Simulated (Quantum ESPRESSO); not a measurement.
# X-ray absorption near the Zr L₃ edge of ZrB

ZrB (space group Fm3̄m, No. 225), a = 4.650 Å. The absorbing Zr atom has six B at 2.32 Å as nearest neighbours. Quantum ESPRESSO's XSpectra gave the spectrum, with PBE and dipole transitions into the empty bands. One of the 12 atoms of the repeated cell carries a core hole, and the excited electron sits in the lowest empty state. Each line is drawn as a Lorentzian of 0.79 eV half width that widens to 1.75 eV at 25 eV.

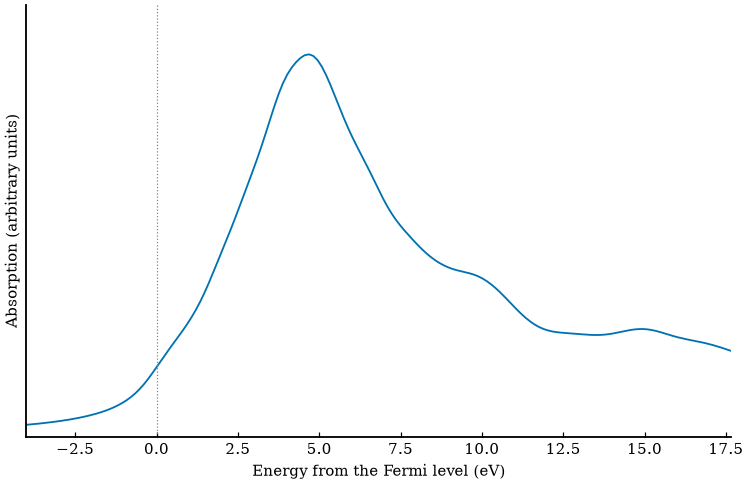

## Read from the plot

1. At what energy does the absorption peak in the range shown?
2. At what energy does the curve first reach half of its greatest height?
3. Where does the second highest maximum lie, and how high is it beside the highest?
4. Which states does this edge probe?

## Answers

1. 4.7 eV above the Fermi level.
2. At about 2.1 eV.
3. At 14.9 eV, with 28 % of the height.
4. From a 2p level the dipole rule allows empty d and s states of the Zr atom; the d states dominate as a rule.

Only the L₃ part is shown: the L₂ edge isn't added. Only 5.7 Å part a hole from its images, so a larger cell could change the shape somewhat. Part of the fall towards the end of the range may be lost weight, since the method's partial waves grow incomplete there.

Unless a measurement is named, the values are calculated.

What the underlying runs cost (PBE, ZrB, cutoff 47 Ry), all on 4 MPI ranks of Arm Neoverse V2, shared host:

| program | run | atoms | k-mesh | core hole | wall time |
| --- | --- | --- | --- | --- | --- |
| Quantum ESPRESSO's pw.x | SCF | 2 | 10×10×10 | – | 3.7 s |
| Quantum ESPRESSO's pw.x | SCF | 12 | 5×6×6 | XCH | 1.8 min |
| Quantum ESPRESSO's xspectra.x | absorption spectrum | 12 | 5×5×5 | XCH | 9.1 min |

Each time is that of one step. Some steps read the files of earlier runs, which need not all be listed here.

[This study's Quantum ESPRESSO runs used version 7.5.]
